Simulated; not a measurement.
**Ga2O3 (C2/m): Hf_Ga, q = −1**

How does the lattice of Ga2O3 (C2/m) respond to Hf_Ga at charge −1, and which states lie at the filling edge? The model is a cell of 120 host atoms with 1 Ga taken out and 1 Hf put in.

Method: plane-wave PAW DFT, r2SCAN; relaxation and single points of a defect supercell at fixed charge in a uniform background.

### 1. The starting structure

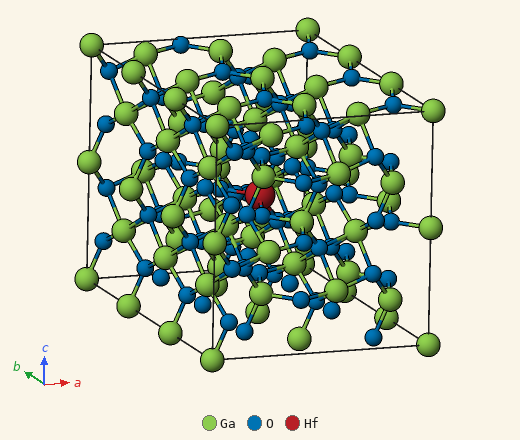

Start, viewed from a free direction; gallium green, oxygen blue, hafnium red. Bonds to atoms that aren't drawn are left out. Some periodic images of atoms are drawn too.

The cell holds 120 atoms: 47 Ga, 72 O and 1 Hf. Its edges and angles: a = 12.253 Å, b = 9.117 Å, c = 11.616 Å, α = 90.0°, β = 103.8°, γ = 90.0°. It derives from Ga2O3 (space group C2/m). Nearest the centre at fractional (0.591, 0.500, 0.397): Hf48 at 0.00 Å, O78 at 1.83 Å, O90 at 1.84 Å, O50 at 1.84 Å, O56 at 1.87 Å, Ga88 at 3.04 Å, Ga8 at 3.04 Å, Ga42 at 3.28 Å. The cell carries charge −1.

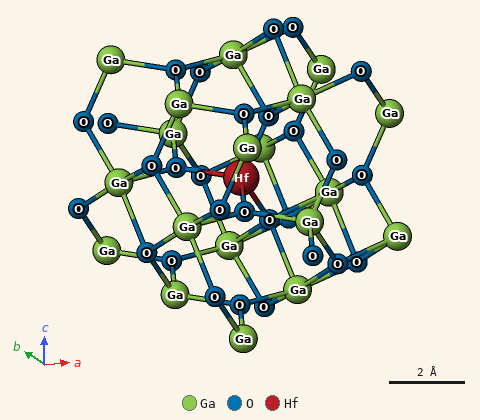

The atoms within 5 Å of the centre.

The host's dielectric constants go in as inputs: (4.07, 4.18, 4.18) for the electrons alone, principal values (10.78, 10.83, 13.86) with the ions, computed on the host (DFPT, PBEsol, on the r2SCAN cell), and a cell off the functional's own equilibrium shifts the ionic part.

The cell's shortest repeat is 9.1 Å.

### 2. Relaxing the atoms, r2SCAN

Each atom starts 0.05 Å or so off its site in a random direction: a symmetric start keeps its symmetry, and would miss off-centre moves and Jahn–Teller distortions. Forces are taken at one point at (¼, ¼, ¼). The cell holds 1 electron more than the neutral one, with a uniform background that keeps it neutral on the whole.

qm1.relax/input.yaml reads:

```yaml
crystal:
  lattice:
    - [12.25319083, 0.0, -0.00523009]
    - [0.0, 3.03896096, 0.0]
    - [-1.38346229, 0.0, 5.64095242]
  atoms:
    - { symbol: Ga, position: [0.34129147, 0.0, 0.68554557] }
    - { symbol: Ga, position: [0.84129147, 0.5, 0.68554557] }
    - { symbol: Ga, position: [0.15870853, 0.5, 0.31445443] }
    - { symbol: Ga, position: [0.65870853, 0.0, 0.31445443] }
    - { symbol: Ga, position: [0.4094761, 0.5, 0.2051927] }
    - { symbol: Ga, position: [0.9094761, 0.0, 0.2051927] }
    - { symbol: Ga, position: [0.0905239, 0.0, 0.7948073] }
    - { symbol: Ga, position: [0.5905239, 0.5, 0.7948073] }
    - { symbol: O, position: [0.003746, 0.5, 0.74380369] }
    - { symbol: O, position: [0.503746, 0.0, 0.74380369] }
    - { symbol: O, position: [0.496254, 0.0, 0.25619631] }
    - { symbol: O, position: [0.996254, 0.5, 0.25619631] }
    - { symbol: O, position: [0.32666853, 0.5, 0.43647625] }
    - { symbol: O, position: [0.82666853, 0.0, 0.43647625] }
    - { symbol: O, position: [0.17333147, 0.0, 0.56352375] }
    - { symbol: O, position: [0.67333147, 0.5, 0.56352375] }
    - { symbol: O, position: [0.16419004, 0.0, 0.10911846] }
    - { symbol: O, position: [0.66419004, 0.5, 0.10911846] }
    - { symbol: O, position: [0.33580996, 0.5, 0.89088154] }
    - { symbol: O, position: [0.83580996, 0.0, 0.89088154] }
  supercell: [1, 3, 2]
  defects: [{ substitution: { at: 47, symbol: Hf } }]
total_charge: -1
basis:
  ecutwfc: 500
  xc_grid: 2
hamiltonian:
  xc: r2scan
  pseudopotentials: { kind: paw, paw: { folder: soft_1 } }
kpoints:
  mp_grid: { grid: [1, 1, 1], shift: [0.25, 0.25, 0.25] }
scf:
  occupations: { method: fixed }
  max_iter: 100
output:
  forces: true
  charged_corrections:
    epsilon: [4.07, 4.18, 4.18]
    static_epsilon: [[11.02, 0.0, -0.83], [0.0, 10.83, 0.0], [-0.83, 0.0, 13.62]]
relax:
  f_tol: 0.02
  max_steps: 80
  random_displacement: { amplitude: 0.05, seed: 1084 }
checkpoint:
  write: "../qm1.relax.run"
  compress: false
  write_wavefunctions: true
  write_every: 100000
```

Command:

```bash
> dft run input.yaml --threads 32 --pin off --max-ram 56524MiB --backend cuda --events-out ev --progress --plain --runs-dir out --max-vram 78GiB
```

Numbers of over 12 decimals in the logs are rounded to 6 here.

Output:

```text
[... repeated set-up lines and file paths are left out, and long positions are rounded to six places ...]
Engine: dft, aarch64-unknown-linux-gnu
Pseudopotentials: kind: paw
Pseudopotential: Ga, paw, valence charge 13, recommended cutoff 500 eV (meta_gga), soft_1/Ga.paw
Pseudopotential: O, paw, valence charge 6, recommended cutoff 500 eV (meta_gga), soft_1/O.paw
Pseudopotential: Hf, paw, valence charge 26, recommended cutoff 500 eV (meta_gga), soft_1/Hf.paw
Functional definition: r2SCAN
  parameter k0 = 0.174
  parameter k1 = 0.065
  parameter a1 = 4.9479
  exchange = r2scan_x(k0 = k0, k1 = k1, a1 = a1)
  correlation = r2scan_c
[...]
Crystal: 120 atoms, lattice volume = 1260.180 Å³
Basis set: ecut = 500 eV, 32007 PW (Γ), exchange–correlation on 180×144×180 points (8 copies of the dense FFT grid, shifted against one another)
Bands: 655, of which v1, the nominal top of the filled ones, is band 535 counted from 1 (534 counted from 0)
Symmetry: 1 space group operations
k-points: 1
Non-local potential: Ga, projectors of the file, l = 0: 2, l = 1: 2, l = 2: 3, l = 3: 1
Non-local potential: O, projectors of the file, l = 0: 2, l = 1: 2, l = 2: 1
Non-local potential: Hf, projectors of the file, l = 0: 3, l = 1: 2, l = 2: 2, l = 3: 3
PAW form: soft (Blöchl's): semilocal exchange-correlation on the pseudo side does not see the compensation charge
PAW frozen core: Ga, regenerated for the run's functional (the file was generated under x = pbe(κ = 0.804, μ = 0.219515), c = pbe(β = 0.066725))
PAW frozen core: O, regenerated for the run's functional (the file was generated under x = pbe(κ = 0.804, μ = 0.219515), c = pbe(β = 0.066725))
PAW frozen core: Hf, regenerated for the run's functional (the file was generated under x = pbe(κ = 0.804, μ = 0.219515), c = pbe(β = 0.066725))
PAW one-centre angular grid: Ga, 590 points (default); XC on 160 Gauss nodes
PAW one-centre angular grid: O, 302 points (default); XC on 160 Gauss nodes
PAW one-centre angular grid: Hf, 974 points (default); XC on 224 Gauss nodes
Initial density: superposition of atomic densities (chi_scale 0.1, normalization cell, long waves kept (reshape's long-wave potential 0.52 eV rms))
Initial wavefunctions: pseudopotential atomic-orbital guess
[...]
Functional: x = r2scan, c = r2scan; τ floored in thin density (d = 2e-4 eV/Å³)
SCF iter   1: F=—  HF=-234896.700702 eV  |F-HF|=—  |Δ(HF+E_count)|=         —  Δρ=1.31e-1  dr2=1.62e2  dr2_τ=1.03e1  ethr=3.10e-3  ⟨swp⟩=4.0  Hψ=1933  notcnv=0  defer=114
preconditioner: auto → Resta (q_TF=auto, 2.655 Å⁻¹)  ε∞=4.0  [insulator: Δε(μ)=0.570 eV  Ē_g=19.664 eV  n_scr=390 (ndim 8)  ℏωp=34.1 eV  f_vac=0.000  ε∞_Penn≈4.0]
SCF iter   2: F=—  HF=-234867.871509 eV  |F-HF|=—  |Δ(HF+E_count)|=    2.88e1  Δρ=5.89e-2  dr2=2.16e1  dr2_τ=2.78e0  ethr=3.10e-3  ⟨swp⟩=5.0  Hψ=1276  notcnv=0  defer=117
[...]
SCF iter  10: F=-234864.124939 eV  HF=-234864.124939 eV  |F-HF|=3.07e-7  |Δ(HF+E_count)|=   6.78e-7  Δρ=1.22e-5  dr2=1.48e-6  dr2_τ=9.05e-8  ethr=9.35e-10  ⟨swp⟩=4.0  Hψ=2047  notcnv=0
SCF 1 converged in 10 iterations: F = -234864.124939 eV  dr2 = 1.48e-6
  greatest PAW one-centre occupation: 0.999 electrons in one spin orbital (limit 2), on the Hf atom at site 47 (counted from 0), in its partial waves of l = 3
relax step   1: F+E_penalty+E_count = -234864.12493941 eV  Δ(F+E_penalty+E_count) = +0.000e0 eV  max|allowed force component| = 5.159e0 eV/Å  Δτ_max = 0.0000 Å  (10 SCF iters, dr2 threshold 1.00e-5 eV, accepted)
[... the SCF cycles and remarks between the steps are left out from here to the last step ...]
relax step   2: F+E_penalty+E_count = -234866.90218332 eV  Δ(F+E_penalty+E_count) = -2.777e0 eV  max|allowed force component| = 1.194e0 eV/Å  Δτ_max = 0.1106 Å  (7 SCF iters, dr2 threshold 1.00e-4 eV, accepted)
[...]
SCF 3 converged in 7 iterations: F = -234867.606427 eV  dr2 = 3.72e-5
relax step   3: F+E_penalty+E_count = -234867.60642696 eV  Δ(F+E_penalty+E_count) = -7.042e-1 eV  max|allowed force component| = 2.068e0 eV/Å  Δτ_max = 0.2000 Å  (7 SCF iters, dr2 threshold 8.91e-5 eV, accepted)
[...]
SCF 4 converged in 6 iterations: F = -234867.753557 eV  dr2 = 5.93e-5
[...]
SCF 5 converged in 7 iterations: F = -234867.771722 eV  dr2 = 4.92e-7
[...]
SCF 6 converged in 8 iterations: F = -234867.775813 eV  dr2 = 6.88e-8
[...]
SCF 7 converged in 6 iterations: F = -234867.776011 eV  dr2 = 9.07e-8
[...]
SCF 8 converged in 6 iterations: F = -234867.776339 eV  dr2 = 3.83e-7
[...]
SCF 9 converged in 2 iterations: F = -234867.776339 eV  dr2 = 9.20e-8
[...]
SCF 10 converged in 2 iterations: F = -234867.776339 eV  dr2 = 3.65e-8
[...]
- { symbol: Ga, position: [0.157356, 0.499769, 0.657448] }
    - { symbol: Ga, position: [0.660041, 0.330065, 0.665867] }
    - { symbol: Ga, position: [0.408570, 0.499865, 0.604998] }
    - { symbol: Ga, position: [0.907096, 0.333231, 0.601840] }
    - { symbol: Ga, position: [0.091122, 0.333291, 0.897884] }
    - { symbol: Ga, position: [0.588167, 0.499994, 0.896935] }
    - { symbol: O, position: [0.004174, 0.499970, 0.872801] }
    - { symbol: O, position: [0.502308, 0.332935, 0.872066] }
    - { symbol: O, position: [0.497304, 0.333653, 0.627679] }
    - { symbol: O, position: [0.994512, 0.499749, 0.626351] }
    - { symbol: O, position: [0.325945, 0.499869, 0.719269] }
    - { symbol: O, position: [0.827255, 0.332411, 0.720578] }
    - { symbol: O, position: [0.172262, 0.333224, 0.781034] }
    - { symbol: O, position: [0.673483, 0.499911, 0.784701] }
    - { symbol: O, position: [0.165121, 0.333553, 0.554946] }
    - { symbol: O, position: [0.670165, 0.499828, 0.564735] }
    - { symbol: O, position: [0.334095, 0.500077, 0.944806] }
    - { symbol: O, position: [0.836139, 0.332863, 0.946296] }
    - { symbol: Ga, position: [0.336799, 0.669128, 0.342435] }
    - { symbol: Ga, position: [0.840079, 0.833245, 0.342994] }
    - { symbol: Ga, position: [0.158775, 0.833718, 0.156482] }
    - { symbol: Ga, position: [0.660168, 0.667850, 0.151954] }
    - { symbol: Ga, position: [0.409419, 0.832698, 0.103335] }
    - { symbol: Ga, position: [0.911085, 0.666917, 0.102659] }
    - { symbol: Ga, position: [0.090606, 0.667678, 0.398395] }
    - { symbol: Ga, position: [0.593955, 0.840210, 0.399445] }
    - { symbol: O, position: [0.001951, 0.832889, 0.373160] }
    - { symbol: O, position: [0.502764, 0.674621, 0.372883] }
    - { symbol: O, position: [0.497441, 0.665475, 0.129579] }
    - { symbol: O, position: [0.997205, 0.833752, 0.128803] }
    - { symbol: O, position: [0.326392, 0.832797, 0.219335] }
    - { symbol: O, position: [0.827696, 0.667392, 0.217878] }
    - { symbol: O, position: [0.172251, 0.666059, 0.281838] }
    - { symbol: O, position: [0.672726, 0.832782, 0.280916] }
    - { symbol: O, position: [0.165145, 0.666343, 0.055126] }
    - { symbol: O, position: [0.664887, 0.834593, 0.053476] }
    - { symbol: O, position: [0.334021, 0.833399, 0.446589] }
    - { symbol: O, position: [0.829374, 0.663600, 0.444186] }
    - { symbol: Ga, position: [0.339646, 0.667352, 0.842632] }
    - { symbol: Ga, position: [0.842889, 0.833901, 0.844709] }
    - { symbol: Ga, position: [0.157979, 0.833038, 0.656865] }
    - { symbol: Ga, position: [0.659989, 0.669685, 0.665830] }
    - { symbol: Ga, position: [0.409260, 0.833140, 0.603526] }
    - { symbol: Ga, position: [0.907004, 0.666287, 0.601838] }
    - { symbol: Ga, position: [0.091118, 0.666605, 0.897854] }
    - { symbol: Ga, position: [0.588792, 0.833987, 0.897307] }
    - { symbol: O, position: [0.004442, 0.833455, 0.872829] }
    - { symbol: O, position: [0.502324, 0.667124, 0.872062] }
    - { symbol: O, position: [0.497268, 0.666022, 0.627794] }
    - { symbol: O, position: [0.994911, 0.832240, 0.626424] }
    - { symbol: O, position: [0.326308, 0.833079, 0.718873] }
    - { symbol: O, position: [0.827212, 0.667092, 0.720633] }
    - { symbol: O, position: [0.172273, 0.666731, 0.781009] }
    - { symbol: O, position: [0.673333, 0.834184, 0.783441] }
    - { symbol: O, position: [0.165088, 0.665896, 0.554889] }
    - { symbol: O, position: [0.665443, 0.832124, 0.556676] }
    - { symbol: O, position: [0.334979, 0.833134, 0.946253] }
    - { symbol: O, position: [0.836073, 0.667089, 0.946327] }
```

Elapsed: 14 s, on 1 × NVIDIA GB200 with 32 threads of Arm Neoverse V2, shared host; peak memory 2.5 GiB.

The steps of the relaxation:

```
step  energy less that of the first step (eV)  largest force component (eV/Å)
   1                                   0.0000                          5.1589
   2                                  -2.7772                          1.1943
   3                                  -3.4815                          2.0678
   4                                  -3.6286                          0.2294
   5                                  -3.6468                          0.0710
   6                                  -3.6509                          0.0385
   7                                  -3.6511                          0.0372
   8                                  -3.6514                          0.0120
   9                                  -3.6514                          0.0119
```

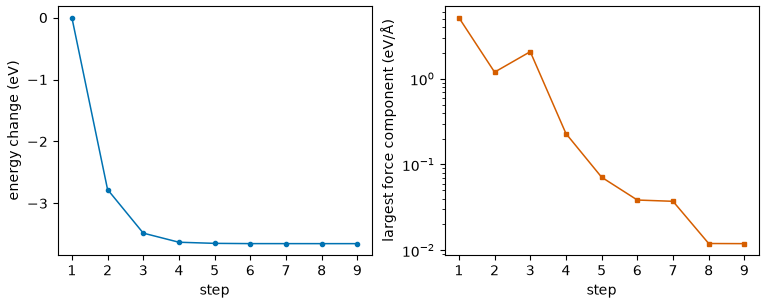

Energy and largest force along the relaxation.

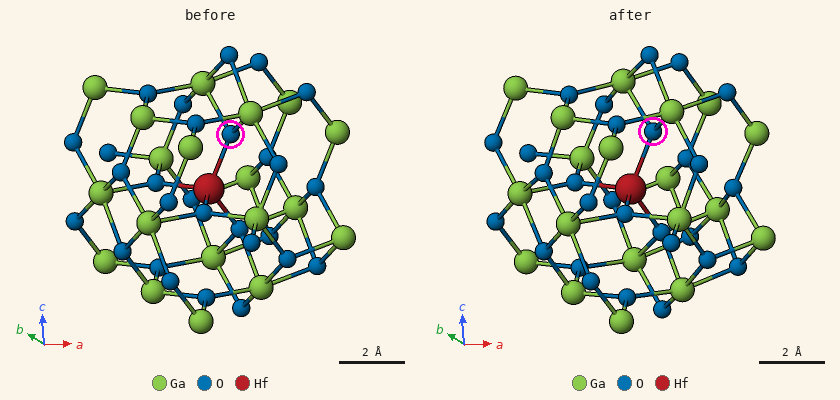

Before and after: the atoms that start within 5 Å of the centre. O78, which moves most, is ringed if it is among them.

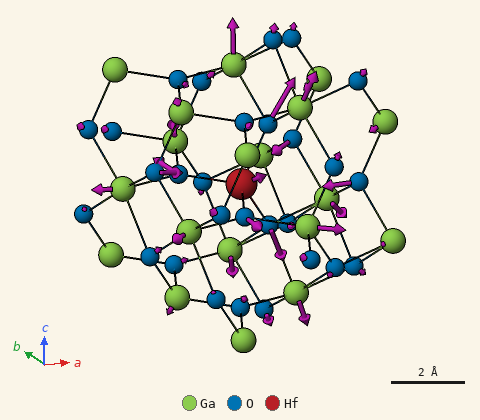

Displacements in the relaxation from the typed sites near the centre, exaggerated, the mean shift taken out; the longest in the cell stands for 0.12 Å.

The atoms that moved most (Å, from the sites as typed, ahead of the random displacement, the mean shift of all atoms taken out):

```
 atom      dx      dy      dz  length
  O78   0.048   0.000   0.109   0.119
  O56   0.069   0.003  -0.091   0.114
 Ga64  -0.005  -0.029   0.092   0.097
Ga104  -0.005   0.029   0.092   0.096
  O50  -0.018  -0.079   0.006   0.081
 O100  -0.073  -0.027  -0.019   0.080
  O60  -0.072   0.029  -0.019   0.080
  Ga8   0.040  -0.065   0.018   0.079
```

The largest force component ends at 0.0119 eV/Å, within the tolerance of 0.02 eV/Å. The energy fell by 3.65 eV, counted from the randomly displaced start.

Neighbours of Hf48 at the end:

```
atom  distance (Å)
 O78         1.927
 O50         1.932
 O90         1.932
 O56         1.962
 Ga8         3.099
Ga88         3.108
 O60         3.176
O100         3.181
```

### 3. Single point on the relaxed structure

The relaxed structure is kept and the sampling changed to a 2×2×2 shifted mesh. This run also reports how far each state near the gap is spread.

The sampling is now a 2×2×2 shifted mesh.

qm1.point/input.yaml reads:

```yaml
crystal:
  checkpoint: "../qm1.relax.run"
  host: checkpoint
total_charge: -1
basis:
  ecutwfc: 500
  xc_grid: 2
hamiltonian:
  xc: r2scan
  pseudopotentials: { kind: paw, paw: { folder: soft_1 } }
kpoints:
  mp_grid: { grid: [2, 2, 2], shift: [0.5, 0.5, 0.5] }
scf:
  occupations: { method: fermi_dirac, width: 0.01 }
  max_iter: 100
output:
  forces: true
  eigenvalues: true
  charged_corrections:
    epsilon: [4.07, 4.18, 4.18]
    static_epsilon: [[11.02, 0.0, -0.83], [0.0, 10.83, 0.0], [-0.83, 0.0, 13.62]]
    defect_position: [0.590524, 0.5, 0.397404]
  eigenstates: { localisation: true }
  populations: true
  band_densities: [{ bands: [v1, v1] }, { bands: [c1, c1] }]
  write_density: true
  write_potential: true
  volumetric_format: npy
checkpoint:
  read: "../qm1.relax.run"
  write: "../qm1.point.run"
  compress: false
  write_wavefunctions: false
  write_every: 100000
```

Output:

```text
crystal.checkpoint: the structure is that of <dir>, a `relax` run, at its step 9: its result, under r2scan at a charge of -1 e; 120 atoms read, 0 with a starting moment; crystal.structure_sha256 for t [...]
[...]
Crystal: 120 atoms, lattice volume = 1260.180 Å³
Basis set: ecut = 500 eV, 32007 PW (Γ), exchange–correlation on 180×144×180 points (8 copies of the dense FFT grid, shifted against one another)
Bands: 655, of which v1, the nominal top of the filled ones, is band 535 counted from 1 (534 counted from 0)
[...]
SCF iter   2: F=—  HF=-234867.925055 eV  |F-HF|=—  |Δ(HF+E_count)|=   1.87e-3  Δρ=2.79e-4  dr2=2.73e-4  dr2_τ=1.88e-5  ethr=8.27e-8  ⟨swp⟩=1.0  Hψ=2620  notcnv=0
[...]
SCF iter   5: F=—  HF=-234867.929752 eV  |F-HF|=—  |Δ(HF+E_count)|=   4.03e-7  Δρ=3.82e-6  dr2=1.60e-7  dr2_τ=8.08e-9  ethr=1.31e-10  ⟨swp⟩=2.0  Hψ=4760  notcnv=0
SCF iter   6: F=-234867.929752 eV  HF=-234867.929752 eV  |F-HF|=5.88e-9  |Δ(HF+E_count)|=   8.32e-9  Δρ=1.07e-6  dr2=1.26e-8  dr2_τ=1.33e-9  ethr=9.35e-12  ⟨swp⟩=10.5  Hψ=18898  notcnv=0
SCF 1 converged in 6 iterations: F = -234867.929752 eV  dr2 = 1.26e-8
[...]
SCF converged after 6 iterations
[...]
--- Löwdin populations: 120 sites ---
[...]
spilling = 0.002688 (of n_electrons = 1070.000000)
--- Band densities, each state counted as filled ---
[...]
```

Run time: 7.6 s. Hardware: 1 × NVIDIA GB200 with 32 threads; peak memory 4.1 GiB; 81 s of CPU time.

Under r2SCAN at a 2×2×2 shifted mesh the largest force component on this structure is 0.05 eV/Å.

States next to the filling edge at the first k-point, on the run's own zero (eigenstates.tsv). The participation number counts the atoms that a state is spread over, of 120; bands count from 0.

```
spin  band  energy (eV)  occupation  participation  largest share on  share
both   529        7.710        2.00           42.9               O79   0.05
both   530        7.729        2.00           15.6               O11   0.13
both   531        7.762        2.00           25.8               O69   0.09
both   532        7.781        2.00           23.2               O12   0.09
both   533        7.822        2.00           48.3               O37   0.04
both   534       11.772        2.00          116.9               Ga8   0.01
both   535       12.578        0.00          116.2              Ga88   0.01
both   536       12.736        0.00          117.3               Ga8   0.01
both   537       13.402        0.00           94.8              Hf48   0.05
both   538       13.518        0.00            4.1              Hf48   0.48
both   539       13.705        0.00           89.8               Ga8   0.03
```

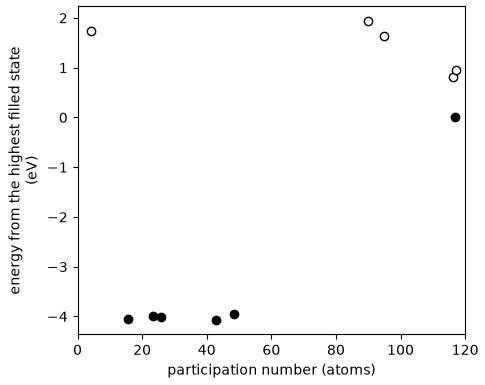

States next to the filling edge at the first k-point: energy against spread. Filled marks are occupied, open marks empty.

Under r2SCAN at the first k-point of a 2×2×2 shifted mesh, the highest filled state is spread over 117 of 120 atoms, and the lowest empty one, 0.81 eV above it, is spread over 116 of 120 atoms.

From the caveats of place-levels on the r2SCAN run of this state at a 2×2×2 shifted mesh, each cut to its opening words:

- charge −1: it parts from the run at its places by a charge that spreads by about 5.6 Å along one vector (2.1 Å or more is wide), by its potential at epsilon [4.07, 4.18, [...]
- charge −1: a band-filling correction moves a carrier to the host's band edge, which changes its energy by -1.502 eV
- charge −1: its alignment with the host at atomic sites is doubtful: the mean over the far sites moves by -0.0727 eV from their farther parts to their nearer, more than [...]

### 4. Outcome

```json
{
  "charge": "−1",
  "total moment": "none, the run has no spin polarisation",
  "energy gained in the first finished relaxation of this state as set up": "3.65 eV, from the randomly displaced start",
  "largest displacement from the ideal sites": "0.12 Å",
  "neighbours of Hf48": "O 1.93, O 1.93, O 1.93, O 1.96, Ga 3.10, Ga 3.11 Å",
  "move of Hf48 off its site": "0.04 Å",
  "highest filled state at the first k-point": "spread over 117 of 120 atoms",
  "lowest empty state at the first k-point": "0.81 eV above it, spread over 116 of 120 atoms"
}
```

**Reading.** At charge −1 the cell relaxes by 3.65 eV from its start (a figure that depends in part on that start) in its first finished relaxation; after the last one (r2SCAN) atoms stand up to 0.12 Å from the ideal sites; at the first k-point the highest filled state is spread over 117 of 120 atoms and the lowest empty one lies 0.81 eV above it. place-levels (r2SCAN) holds charge −1 at 0 μB (lowest) and 2 μB (0.93 eV over the lowest), and puts (0/−1) at 3.04 eV (with band filling) (no change of the lowest state) above the valence top, with a gap of 3.04 eV. The energy fell by 3.651 eV from the randomly displaced start; against the sites as typed, O78 ends farthest off, by 0.12 Å, once the mean shift is taken out. Against a neutral run at the same places, place-levels reads the difference in charge as wide (5.62 Å where it is widest against the cell, wide from 2.06 Å); the carrier so read can be that of either run. Under r2SCAN at a 2×2×2 shifted mesh, the place-levels run that reads this state adds a band-filling term of -1.50 eV, which it does where it finds carriers beyond a band edge of the host. Keep in mind: r2SCAN makes the gap too small and tends to spread out bound carriers; spin–orbit coupling, which can matter with heavy atoms, is left out.

[Logs are printed without paths, hosts, clocks, repeated set-up lines and the standing remarks that a program may print on its own settings, such as how far it seeks lower states.]

[Hosts, paths, dates, database ids (printed as entryN), source tags and the programs' standing remarks are cut or masked in the printed files.]

[A defect's name tells the site on which it was built; relaxed atoms can leave that site.]

[For some hosts the program warned that the k-mesh of the response run may be too coarse for force constants and the static dielectric constant; such warnings are not shown here.]
